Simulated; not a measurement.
# How the atoms of GaSe vibrate

GaSe, trigonal, space group R3m (No. 160), a = 3.710 Å and c = 23.089 Å. Drawn are two of the zone-centre modes. The arrows give direction and relative size of each atom's displacement. Modes computed with PBEsol+D3(BJ) by linear response (a plane-wave cutoff of 420 eV and 9 × 9 × 9 k-points), at the computed lattice constants.

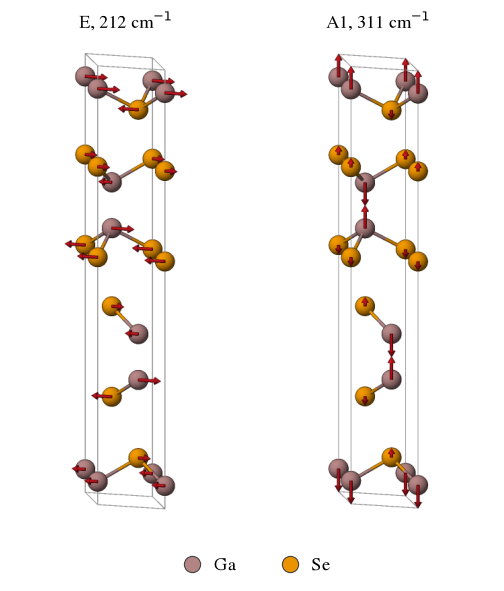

- The E mode at 212 cm⁻¹ is twofold, so the motion can also point elsewhere; in it Ga has 51 % of the kinetic energy.
- The A1 mode at 311 cm⁻¹: Ga has 85 % of the kinetic energy.

The run (DFPT phonons, PBEsol+D3(BJ), GaSe, 4 atoms, k-mesh 9×9×9, cutoff 420 eV) took 2.6 min on 8 threads of Arm Neoverse V2, shared host.
